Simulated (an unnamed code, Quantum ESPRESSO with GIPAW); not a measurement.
# 7Li and 13C NMR of LiBC4N4, calculated, part 2 of 2

Wanted: NMR shieldings and quadrupolar couplings for each site of LiBC4N4.

Quantum ESPRESSO with GIPAW; PBE.

So far. Step 2 (The SCF step): It converged in 19 cycles to an estimated accuracy of 8e-11 Ry, on 10 irreducible k-points.

### 3. Shieldings (continued)

Level of this step: DFT, PBE, plane-wave PAW (pslibrary 1.0.0 recipes), scalar-relativistic, GIPAW shieldings (Quantum ESPRESSO with GIPAW).

The f-sum rule is met to 0.0016 of 40.7 (0.004 %). Converged shieldings require that this miss be small, but a small miss does not prove them.

From the symmetric part of each tensor, with principal values σ11 ≤ σ22 ≤ σ33: σ_iso is their mean, the span is σ33 − σ11 and the skew 3(σ_iso − σ22)/span. (gipaw.x prints an anisotropy in another convention.)

```csv
site,atom no.,atoms in cell,σ_iso (ppm),span (ppm),skew
N,1,4,-45.8,497.9,1.00
C,5,4,41.9,348.3,1.00
B,9,1,130.3,0.0,-
Li,10,1,87.53,0.00,-
```

The macroscopic shape term is switched off. For a spherical sample the valence susceptibility of this run would add about 6 ppm to every site, a rough estimate, since the susceptibility converges slowly and lacks part of the PAW terms. Differences within the crystal don't depend on it, but shieldings of different compounds can't be compared to better than a few ppm without it.

B and Li sit on cubic site symmetry, where the tensor must be isotropic. An axis of order three or more runs through N and C, so two principal values coincide and the skew is ±1. In this run the largest span is that of N (site symmetry 3m), with principal values -211.7, -211.7 and 286.1 ppm. On N the most shielded direction lies along its short bond to C: a field along the bond can't mix the bonding orbital with those across it, so the paramagnetic term is smallest there. On C the most shielded direction lies along its short bond to N: a field along the bond can't mix the bonding orbital with those across it, so the paramagnetic term is smallest there.

How the isotropic values are made up (ppm). The core part is that of the free atom's core; bare is the current of the smooth valence states; the last two are what the PAW spheres add to the diamagnetic and the paramagnetic current:

```csv
site,core,bare,"reconstruction, dia","reconstruction, para"
N,235.8,-56.2,5.8,-231.2
C,200.5,-51.1,4.7,-112.2
B,165.3,-13.9,3.2,-24.3
Li,0.0,19.1,70.2,-1.7
```

### 4. Quadrupolar couplings

14N has a quadrupole moment, which couples to the field gradient and broadens the lines. The gradient is a property of the ground-state density and needs no response; it is taken from a second code that counts the whole PAW charge. C_Q = eQV_zz/h, with Q = 0.02044 barn for 14N.

This step: DFT, PBE, plane-wave PAW, default files (PAW set soft_2), scalar-relativistic, field gradients (unnamed code), on the same atoms.

Input file input.yaml:

```yaml
crystal:
  lattice:
    - [5.4815, 0.0, 0.0]
    - [0.0, 5.4815, 0.0]
    - [0.0, 0.0, 5.4815]
  atoms:
    - { symbol: "N", position: [0.71101071, 0.71101071, 0.71101071] }
    - { symbol: "N", position: [0.28898929, 0.71101071, 0.28898929] }
    - { symbol: "N", position: [0.28898929, 0.28898929, 0.71101071] }
    - { symbol: "N", position: [0.71101071, 0.28898929, 0.28898929] }
    - { symbol: C, position: [0.8332239865, 0.8332239865, 0.8332239865] }
    - { symbol: C, position: [0.1667760135, 0.8332239865, 0.1667760135] }
    - { symbol: C, position: [0.1667760135, 0.1667760135, 0.8332239865] }
    - { symbol: C, position: [0.8332239865, 0.1667760135, 0.1667760135] }
    - { symbol: B, position: [0.0, 0.0, 0.0] }
    - { symbol: Li, position: [0.5, 0.5, 0.5] }
kpoints:
  mp_grid: { grid: [4, 4, 4] }
scf:
  occupations: { method: fixed }
hamiltonian:
  xc: pbe
  pseudopotentials: { kind: paw, frozen_core: stored }
output:
  forces: false
  stress: false
  efg:
    quadrupole_moments_barn: { "N": 0.02044, B: 0.04059, Li: -0.0401 }
```

Launch:

```bash
dft run input.yaml --threads 4 --pin off --max-ram 8192MiB --backend cpu --events-out ev --progress --plain --runs-dir out
```

Output:

```text
[... set-up, SCF cycles and energies left out ...]
--- PAW observables at the nuclei: V_zz in 10²¹ V/m², potentials from the cell's mean, atoms counted from 1 ---
  atom   1  N  V_zz =    -7.828655   η = 0.0000   by run symmetry: allowed   C_q = -3.8692 MHz
  atom   2  N  V_zz =    -7.828655   η = 0.0000   by run symmetry: allowed   C_q = -3.8692 MHz
  atom   3  N  V_zz =    -7.828655   η = 0.0000   by run symmetry: allowed   C_q = -3.8692 MHz
  atom   4  N  V_zz =    -7.828655   η = 0.0000   by run symmetry: allowed   C_q = -3.8692 MHz
  atom   5  C  V_zz =    -4.223220   η = 0.0000   by run symmetry: allowed
  atom   6  C  V_zz =    -4.223220   η = 0.0000   by run symmetry: allowed
  atom   7  C  V_zz =    -4.223220   η = 0.0000   by run symmetry: allowed
  atom   8  C  V_zz =    -4.223220   η = 0.0000   by run symmetry: allowed
  atom   9  B  V_zz =    -0.000000   η = 0.0000   by run symmetry: forbidden   C_q = -0.0000 MHz
  atom  10  Li V_zz =    +0.000000   η = 0.0000   by run symmetry: forbidden   C_q = -0.0000 MHz
[the lines on potentials at the nuclei are left out]
```

The job ended after 0.86 s (4 threads of Arm Neoverse V2, shared host; peak memory 0.4 GiB).

### 5. From shieldings to shifts

Spectra are read against a reference compound, and shifts rise as shieldings fall. A slope other than one corrects for the functional's tendency to overstate or understate differences of shielding. For ¹H and ⁷Li, with little paramagnetic shielding, slope and scatter come mostly from geometry, vibration and the shape term.

Reference lines, from the same functional and files: 7Li: δ = (88.06 − σ), zero at aqueous Li+, fitted to 5 measured values, from Li2O, Li2S, LiBr, LiCl and LiF, with a scatter of 1.1 ppm r.m.s., with σ taken with the shape term of a sphere (5.8 ppm here); 13C: δ = (172.7 − σ) / 1.041, zero at TMS, fitted to 5 measured values, from C, C3H4O4 and SiC, with a scatter of 1.3 ppm r.m.s., with σ taken with the shape term of a sphere (5.8 ppm here). Kinds of site that fitted badly were split off after the misses were seen, so the scatter is that of the points kept.

Covalently bonded atoms count as neighbours within 1.18 times the sum of their radii. Otherwise a cation's neighbours lie within 1.2 times its shortest bond (1.3 for large cations, each anion's radius taken off where they differ), and an anion's are the cations that count it.

```csv
site,atom no.,atoms in cell,surroundings,bonds (Å),δ_iso (ppm),C_Q (MHz),η_Q
N,1,4,bound to C,1.160,-,-3.87,0.00
C,5,4,CNB,1.16 to 1.58,120.1,-,-
B,9,1,BC4,1.583,-,0.00,0.00
Li,10,1,LiN4,2.003,-5.24,0.000,0.00
```

Simulated spectrum, 7Li fast MAS, 23.5 T (388.9 MHz), lines broadened by 0.5 ppm; rigid lattice, with dipolar and J couplings and satellite transitions left out: a single narrow line at -5.24 ppm.

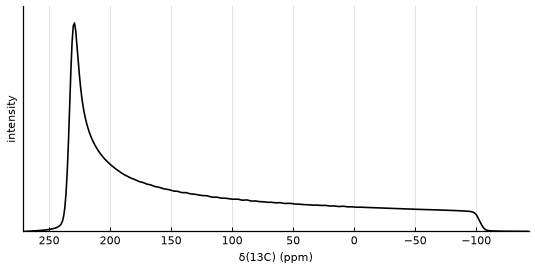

Simulated spectrum: 13C static powder, 20 T (214.2 MHz), lines broadened by 6.7 ppm; rigid lattice, with dipolar and J couplings left out. Most prominent maxima (ppm: height): 229: 1.00.

### 6. What came out

* 7Li shift: -5.24 ppm
* 13C shift: 120.1 ppm
* 11B shielding without shape term: 130.3 ppm
* 15N shielding without shape term: -45.8 ppm
* 14N size of C_Q: 3.87 MHz

7Li has one site (LiN4), with isotropic shift -5.24 ppm. 13C has one site (CNB), with isotropic shift 120.1 ppm. No sound run at another cutoff or mesh is at hand, so convergence rests on the f-sum rule and on experience with these files. This build of gipaw.x prints that it is not audited and that its numbers are no references by themselves. It also reports spline_ps as false although the input sets it; why was not traced.

[Banner, clock, file and message-heading lines were taken out of the pw.x and gipaw.x logs.]

[Logs are printed without paths, hosts, clocks, repeated set-up lines and the standing remarks that a program may print on its own settings, such as how far it seeks lower states.]

[Hosts, paths, dates, database ids (printed as entryN), source tags and the programs' standing remarks are cut or masked in the printed files.]

[Where no reference line passes its bar on scatter, no shift is given, so a measured shift of this compound may stand uncompared.]

[This study's Quantum ESPRESSO runs used a patched development version (8.0dev).]
